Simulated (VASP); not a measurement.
# Run report: TaN, geometry relaxation (part 1 of 2)

- system: TaN (2 atoms in the cell)
- method: Kohn-Sham DFT of a periodic cell, r2SCAN with rVV10, VASP PAW PBE potentials, recommended, no spin polarisation (VASP 6.6.1)

The structure derives from a Materials Project entry.

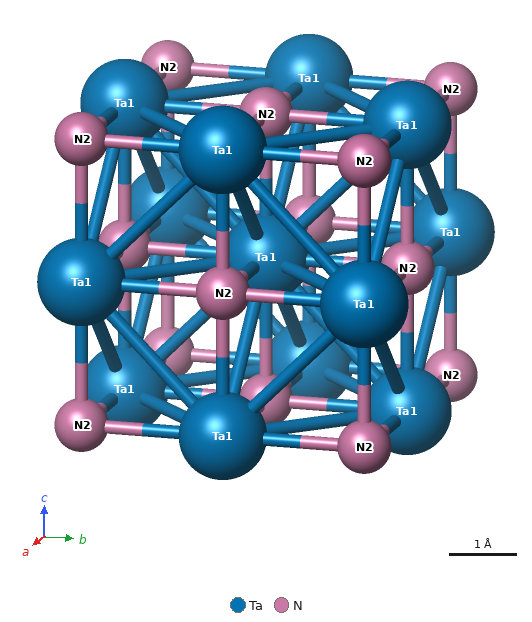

*The input geometry (ball-and-stick view of the cell 4 times as large as that of the calculation, set on its symmetry axes, seen slightly off an axis; atoms are numbered from 1 in the order of the input). An atom can appear more than once, as a periodic image.*

**INCAR**
```
SYSTEM = TaN
PREC = Accurate
ENCUT = 600
EDIFF = 1E-7
ISMEAR = 0
SIGMA = 0.1
LREAL = .FALSE.
LASPH = .TRUE.
NELM = 100
ALGO = Normal
ISIF = 3
LWAVE = .FALSE.
LCHARG = .FALSE.
METAGGA = R2SCAN
LMIXTAU = .TRUE.
LUSE_VDW = .TRUE.
IVDW_NL = 2
BPARAM = 11.95
CPARAM = 0.0093
IBRION = 2
NSW = 90
EDIFFG = -0.005
```

**KPOINTS**
```
Automatic mesh
0
G
  16 16 16
  0 0 0
```

**POSCAR**
```
TaN
1.0
    0.0000000000      2.2113230000      2.2113230000
    2.2113230000      0.0000000000      2.2113230000
    2.2113230000      2.2113230000      0.0000000000
Ta N
1 1
Direct
    0.5000000000      0.5000000000      0.5000000000
    0.0000000000      0.0000000000      0.0000000000
```

Command:
```bash
cat potpaw_PBE.64/Ta_pv/POTCAR potpaw_PBE.64/N/POTCAR > POTCAR
mpirun -np 1 vasp_std > vasp.out
```

**OSZICAR**
```
N       E                     dE             d eps       ncg     rms          rms(c)
DAV:   1     0.561345334824E+02    0.56135E+02   -0.10330E+04  3480   0.161E+03
DAV:   2    -0.625063555766E+02   -0.11864E+03   -0.11225E+03  3912   0.371E+02
DAV:   3    -0.668908487781E+02   -0.43845E+01   -0.42400E+01  4524   0.662E+01
DAV:   4    -0.669555321047E+02   -0.64683E-01   -0.61429E-01  3864   0.714E+00
DAV:   5    -0.669564382915E+02   -0.90619E-03   -0.90590E-03  4492   0.694E-01    0.241E+01
DAV:   6    -0.587451531703E+02    0.82113E+01   -0.98286E+00  4168   0.353E+01    0.903E+00
DAV:   7    -0.595097130809E+02   -0.76456E+00   -0.49091E-01  3808   0.731E+00    0.600E+00
DAV:   8    -0.582360093840E+02    0.12737E+01   -0.67296E-01  4296   0.878E+00    0.164E+00
DAV:   9    -0.594169457442E+02   -0.11809E+01   -0.26799E-01  4008   0.590E+00    0.138E+00
DAV:  10    -0.594142283933E+02    0.27174E-02   -0.31080E-03  3948   0.569E-01    0.125E+00
DAV:  11    -0.594065947088E+02    0.76337E-02   -0.19798E-03  4172   0.457E-01    0.109E+00
DAV:  12    -0.593948420764E+02    0.11753E-01   -0.59139E-02  4136   0.188E+00    0.154E-01
DAV:  13    -0.593949929065E+02   -0.15083E-03   -0.23888E-03  3536   0.509E-01    0.151E-01
DAV:  14    -0.593954373442E+02   -0.44444E-03   -0.47378E-04  4280   0.227E-01    0.137E-01
DAV:  15    -0.593954111750E+02    0.26169E-04   -0.47218E-04  4052   0.204E-01    0.659E-02
DAV:  16    -0.593954672999E+02   -0.56125E-04   -0.17109E-04  3908   0.130E-01    0.458E-02
DAV:  17    -0.593954376081E+02    0.29692E-04   -0.38370E-05  4160   0.610E-02    0.317E-02
DAV:  18    -0.593954409742E+02   -0.33660E-05   -0.37504E-05  4332   0.503E-02    0.624E-03
DAV:  19    -0.593954428133E+02   -0.18391E-05   -0.23789E-06  4048   0.123E-02    0.756E-03
DAV:  20    -0.593954424604E+02    0.35291E-06   -0.43675E-07  3844   0.688E-03    0.258E-03
DAV:  21    -0.593954422036E+02    0.25674E-06   -0.84998E-08  1824   0.367E-03    0.127E-03
DAV:  22    -0.593954421532E+02    0.50445E-07   -0.11382E-07  2104   0.296E-03
   1 F= -.59395442E+02 E0= -.59392644E+02  d E =-.593954E+02
       N       E                     dE             d eps       ncg     rms          rms(c)
DAV:   1    -0.595594187808E+02   -0.16398E+00   -0.71248E+00  3544   0.352E+01    0.535E+00
DAV:   2    -0.593865748363E+02    0.17284E+00   -0.29476E-01  3652   0.606E+00    0.214E+00
DAV:   3    -0.593540806336E+02    0.32494E-01   -0.10951E-01  3728   0.442E+00    0.409E-01
DAV:   4    -0.593633949343E+02   -0.93143E-02   -0.11806E-02  4328   0.124E+00    0.265E-01
DAV:   5    -0.593641042883E+02   -0.70935E-03   -0.50833E-03  4456   0.579E-01    0.162E-01
DAV:   6    -0.593636629042E+02    0.44138E-03   -0.10571E-03  4084   0.347E-01    0.449E-02
DAV:   7    -0.593640564056E+02   -0.39350E-03   -0.69153E-04  3756   0.321E-01    0.328E-02
DAV:   8    -0.593641590245E+02   -0.10262E-03   -0.80289E-05  3756   0.114E-01    0.326E-02
DAV:   9    -0.593641618262E+02   -0.28017E-05   -0.41200E-05  4116   0.544E-02    0.778E-03
DAV:  10    -0.593641614978E+02    0.32839E-06   -0.40272E-06  3932   0.207E-02    0.404E-03
DAV:  11    -0.593641615149E+02   -0.17129E-07   -0.92502E-08  2280   0.397E-03
   2 F= -.59364162E+02 E0= -.59361519E+02  d E =0.312806E-01
       N       E                     dE             d eps       ncg     rms          rms(c)
DAV:   1    -0.594976689560E+02   -0.13351E+00   -0.36709E+00  3600   0.260E+01    0.374E+00
DAV:   2    -0.594108702417E+02    0.86799E-01   -0.15275E-01  3676   0.414E+00    0.151E+00
DAV:   3    -0.593973310170E+02    0.13539E-01   -0.56113E-02  3800   0.309E+00    0.276E-01
DAV:   4    -0.594014115607E+02   -0.40805E-02   -0.62211E-03  4336   0.854E-01    0.162E-01
DAV:   5    -0.594018142043E+02   -0.40264E-03   -0.27510E-03  4428   0.414E-01    0.112E-01
DAV:   6    -0.594014871506E+02    0.32705E-03   -0.60861E-04  4032   0.263E-01    0.296E-02
DAV:   7    -0.594017754674E+02   -0.28832E-03   -0.41856E-04  3732   0.246E-01    0.233E-02
DAV:   8    -0.594018228802E+02   -0.47413E-04   -0.47886E-05  3740   0.829E-02    0.219E-02
DAV:   9    -0.594018281607E+02   -0.52805E-05   -0.15618E-05  4108   0.322E-02    0.602E-03
DAV:  10    -0.594018279626E+02    0.19809E-06   -0.26049E-06  4036   0.148E-02    0.254E-03
DAV:  11    -0.594018280004E+02   -0.37798E-07   -0.69633E-08  1820   0.332E-03
   3 F= -.59401828E+02 E0= -.59399076E+02  d E =-.638585E-02
       N       E                     dE             d eps       ncg     rms          rms(c)
DAV:   1    -0.594018354001E+02   -0.74375E-05   -0.24947E-04  3560   0.211E-01    0.311E-02
DAV:   2    -0.594018292109E+02    0.61892E-05   -0.11075E-05  3632   0.355E-02    0.126E-02
DAV:   3    -0.594018279898E+02    0.12211E-05   -0.39676E-06  3804   0.261E-02    0.243E-03
DAV:   4    -0.594018287718E+02   -0.78195E-06   -0.48423E-07  4032   0.795E-03    0.143E-03
DAV:   5    -0.594018289741E+02   -0.20231E-06   -0.17809E-07  3052   0.341E-03    0.970E-04
DAV:   6    -0.594018292470E+02   -0.27290E-06   -0.55436E-08  1756   0.268E-03    0.302E-04
DAV:   7    -0.594018290580E+02    0.18900E-06   -0.37475E-08  1740   0.215E-03    0.150E-04
DAV:   8    -0.594018291187E+02   -0.60734E-07   -0.47388E-09  1740   0.754E-04
   4 F= -.59401829E+02 E0= -.59399078E+02  d E =-.638697E-02
```

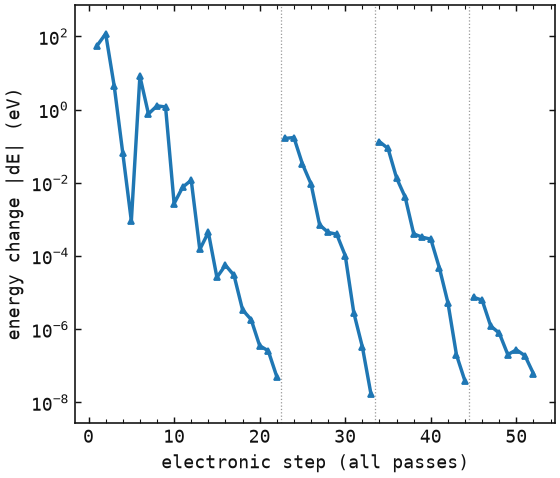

*Convergence of the self-consistent field: energy change |dE| against the electronic step. Each stretch between dotted lines is the SCF of one geometry step of a relaxation.*

The 4 ionic steps take 8 to 22 electronic steps each. The density is held fixed in the first few steps, and dE rises again when its update begins.

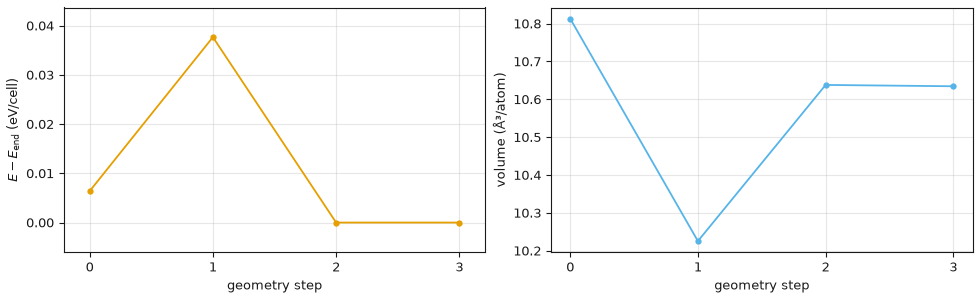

*Progress of the relaxation, step by step (steps are counted from 0).*

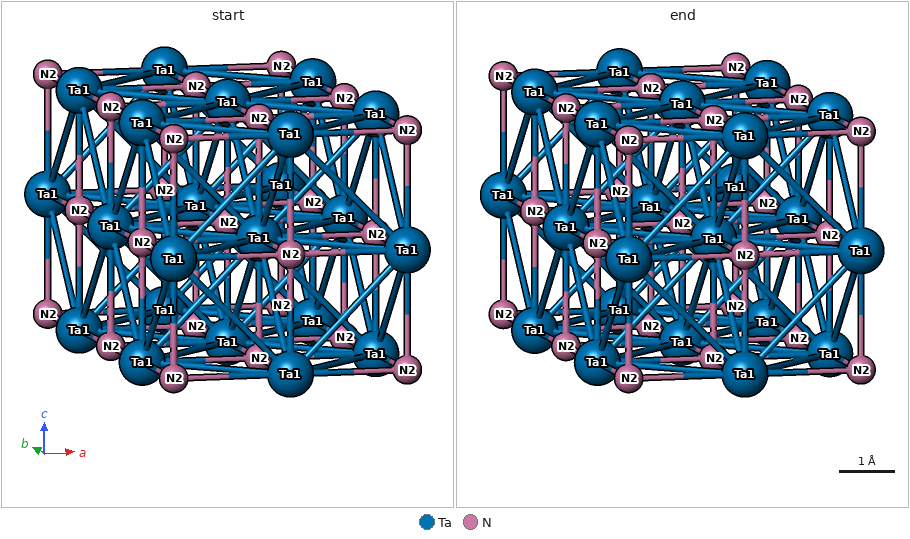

*Before (left) and after (right) the relaxation, at one scale (ball-and-stick view of the cell 4 times as large as that of the calculation, set on its symmetry axes, repeated 1 × 2 × 1, seen slightly off an axis).*

The atoms keep their places relative to the cell (all moves are under 0.005 Å). The volume changes by −1.7 %, with a = b = c 4.423 → 4.398 Å (−0.6 %). Distances before and after: Ta1–Ta1 3.127 → 3.110 Å, Ta1–N2 2.211 → 2.199 Å. The space group stays Fm-3m (No. 225). Over 3 geometry steps the energy falls by 6.4 meV per cell of the calculation. All forces vanish by symmetry, so only the cell relaxes. (Atoms are counted from 1 in the order of the input.)

**Parts of OUTCAR**
```
SYSTEM = TaN
   PREC = Accurate
   ENCUT = 600
   EDIFF = 1E-7
   ISMEAR = 0
   LREAL = .FALSE.
   LASPH = .TRUE.
   NELM = 100
   ISIF = 3
   METAGGA = R2SCAN
   IVDW_NL = 2
   BPARAM = 11.95
   IBRION = 2
   NSW = 90
   EDIFFG = -0.005

 ion  position               nearest neighbor table
   1  0.500  0.500  0.500-   2 2.21   2 2.21   2 2.21   2 2.21   2 2.21   2 2.21
   2  0.000  0.000  0.000-   1 2.21   1 2.21   1 2.21   1 2.21   1 2.21   1 2.21

  LATTYP: Found a face centered cubic cell.
 ALAT       =     4.4226460000

  Lattice vectors:

 A1 = (   0.0000000000,   2.2113230000,   2.2113230000)
 A2 = (   2.2113230000,   0.0000000000,   2.2113230000)
 A3 = (   2.2113230000,   2.2113230000,   0.0000000000)

Analysis of symmetry for initial positions (statically):
=====================================================================
 Subroutine PRICEL returns:
 Original cell was already a primitive cell.

 Routine SETGRP: Setting up the symmetry group for a
 face centered cubic supercell.

 Subroutine GETGRP returns: Found 48 space group operations
 (whereof 48 operations were pure point group operations)
 out of a pool of 48 trial point group operations.

The static configuration has the point symmetry O_h .

Analysis of symmetry for dynamics (positions and initial velocities):
=====================================================================
 Subroutine PRICEL returns:
 Original cell was already a primitive cell.

 Routine SETGRP: Setting up the symmetry group for a
 face centered cubic supercell.

 Subroutine GETGRP returns: Found 48 space group operations
 (whereof 48 operations were pure point group operations)
 out of a pool of 48 trial point group operations.

The dynamic configuration has the point symmetry O_h .

 Subroutine INISYM returns: Found 48 space group operations
 (whereof 48 operations are pure point group operations),
 and found     1 'primitive' translations

----------------------------------------------------------------------------------------

                                     Primitive cell

  volume of cell :      21.6265

  direct lattice vectors                    reciprocal lattice vectors
     0.000000000  2.211323000  2.211323000    -0.226108985  0.226108985  0.226108985
     2.211323000  0.000000000  2.211323000     0.226108985 -0.226108985  0.226108985
     2.211323000  2.211323000  0.000000000     0.226108985  0.226108985 -0.226108985

  length of vectors
     3.127282977  3.127282977  3.127282977     0.391632251  0.391632251  0.391632251

  position of ions in fractional coordinates (direct lattice)
     0.500000000  0.500000000  0.500000000
     0.000000000  0.000000000  0.000000000

  ion indices of the primitive-cell ions
   primitive index   ion index
                 1           1
                 2           2

----------------------------------------------------------------------------------------

 KPOINTS: Automatic mesh

Automatic generation of k-mesh.
 Grid dimensions read from file:
 generate k-points for:   16   16   16

 Generating k-lattice:

  Cartesian coordinates                     Fractional coordinates (reciprocal lattice)
    -0.014131812  0.014131812  0.014131812     0.062500000  0.000000000  0.000000000
     0.014131812 -0.014131812  0.014131812     0.000000000  0.062500000  0.000000000
     0.014131812  0.014131812 -0.014131812     0.000000000  0.000000000  0.062500000

  Length of vectors
     0.024477016  0.024477016  0.024477016

  Shift w.r.t. Gamma in fractional coordinates (k-lattice)
     0.000000000  0.000000000  0.000000000

 Subroutine IBZKPT returns following result:
 ===========================================

 Found    145 irreducible k-points:

 Following reciprocal coordinates:
            Coordinates               Weight
  0.000000  0.000000  0.000000      1.000000
  0.062500  0.000000  0.000000      8.000000
  0.125000  0.000000  0.000000      8.000000
  0.187500  0.000000  0.000000      8.000000
  0.250000  0.000000  0.000000      8.000000
  0.312500  0.000000  0.000000      8.000000
  0.375000  0.000000  0.000000      8.000000
  0.437500  0.000000  0.000000      8.000000
  0.500000  0.000000  0.000000      4.000000
  0.062500  0.062500  0.000000      6.000000
  0.125000  0.062500  0.000000     24.000000
  0.187500  0.062500  0.000000     24.000000
  0.250000  0.062500  0.000000     24.000000
  0.312500  0.062500  0.000000     24.000000
  0.375000  0.062500  0.000000     24.000000
  0.437500  0.062500  0.000000     24.000000
  0.500000  0.062500  0.000000     24.000000
 -0.437500  0.062500  0.000000     24.000000
 -0.375000  0.062500  0.000000     24.000000
 -0.312500  0.062500  0.000000     24.000000
 -0.250000  0.062500  0.000000     24.000000
 -0.187500  0.062500  0.000000     24.000000
 -0.125000  0.062500  0.000000     24.000000
 -0.062500  0.062500  0.000000     12.000000
 [... further k-points ...]
   k-points           NKPTS =    145   k-points in BZ     NKDIM =    145   number of bands    NBANDS=     12
   number of dos      NEDOS =    301   number of ions     NIONS =      2
   total plane-waves  NPLWV =  21952
   dimension x,y,z NGX =    28 NGY =   28 NGZ =   28
   dimension x,y,z NGXF=    56 NGYF=   56 NGZF=   56
   ions per type =               1   1
   NGX,Y,Z   is equivalent  to a cutoff of  14.88, 14.88, 14.88 a.u.
   NGXF,Y,Z  is equivalent  to a cutoff of  29.77, 29.77, 29.77 a.u.
 SYSTEM =  TaN
   PREC   = accura    normal or accurate (medium, high low for compatibility)
   ISTART =      0    job   : 0-new  1-cont  2-samecut
   ICHARG =      2    charge: 1-file 2-atom 10-const
   ISPIN  =      1    spin polarized calculation?
   LNONCOLLINEAR =      F non collinear calculations
   LSORBIT =      F    spin-orbit coupling
   LASPH  =      T    aspherical Exc in radial PAW
   ENCUT  =  600.0 eV  44.10 Ry    6.64 a.u.   6.25  6.25  6.25*2*pi/ulx,y,z
   NELM   =    100;   NELMIN=  2; NELMDL= -5     # of ELM steps
   EDIFF  = 0.1E-06   stopping-criterion for ELM
   LREAL  =      F    real-space projection
   EDIFFG = -.5E-02   stopping-criterion for IOM
   NSW    =     90    number of steps for IOM
   IBRION =      2    ionic relax: 0-MD 1-quasi-New 2-CG
   NFREE  =      1    steps in history (QN), initial steepest desc. (CG)
   ISIF   =      3    stress and relaxation
   ISYM   =      2    0-nonsym 1-usesym 2-fastsym
   POTIM  = 0.5000    time-step for ionic-motion
   TEBEG  =    0.0;   TEEND  =   0.0 temperature during run
   PSTRESS=    0.0 pullay stress
   NELECT =      16.0000    total number of electrons
   NUPDOWN=      -1.0000    fix difference up-down
   EMIN   =  10.00;   EMAX   =-10.00  energy-range for DOS
   EFERMI =   0.00;   METHOD = LEGACY
   ISMEAR =     0;   SIGMA  =   0.10  broadening in eV -4-tet -1-fermi 0-gaus
   EFERMI_NEDOS =   21; number of points for ismear=-14 and -15
   IALGO  =     38    algorithm
   IMIX   =      4    mixing-type and parameters
     AMIX     =   0.40;   BMIX     =  1.00
     AMIX_MAG =   1.60;   BMIX_MAG =  1.00
  volume/ion in A,a.u.               =      10.81        72.97
  Fermi-wavevector in a.u.,A,eV,Ry     =   1.480651  2.798024 29.828417  2.192327
  Thomas-Fermi vector in A             =   2.594659
   LORBIT       =      0    0 simple, 1 ext, 2 COOP (PROOUT), +10 PAW based schemes
   METAGGA = R2SCAN    functional components
   LHFCALC =     F    Hartree Fock is set to
   AEXX    =    0.0000 exact exchange contribution
   IVDW_NL    =     2    kernel type
   BPARAM     =11.9500
   IVDW    =     0    specifies the selected vdW correction
   LEPSILON=     F    determine dielectric tensor
   LRPA    =     F    only Hartree local field effects (RPA)
 conjugate gradient relaxation of ions
 non-spin polarized calculation
 Gauss-broadening in eV      SIGMA  =   0.10
  energy-cutoff  :      600.00
  volume of cell :       21.63
 maximum number of plane-waves:       740
 NGX is ok and might be reduce to    28
   NGX = 13   NGY = 13   NGZ = 13

--------------------------------------- Ionic step        1  -------------------------------------------

 number of electron      15.9999999 magnetization

 Free energy of the ion-electron system (eV)
  ---------------------------------------------------
  ext. energy  EPLUGINS =         0.00000000
  ---------------------------------------------------
  free energy    TOTEN  =       -59.39544215 eV

  energy without entropy =      -59.38984598  energy(sigma->0) =      -59.39264407
```

The VASP run behind this (2 atoms in its input) needed 7.5 min (wall time) on one MPI rank of Intel Xeon 6975P-C (Granite Rapids). The host was shared, so the time is rough.
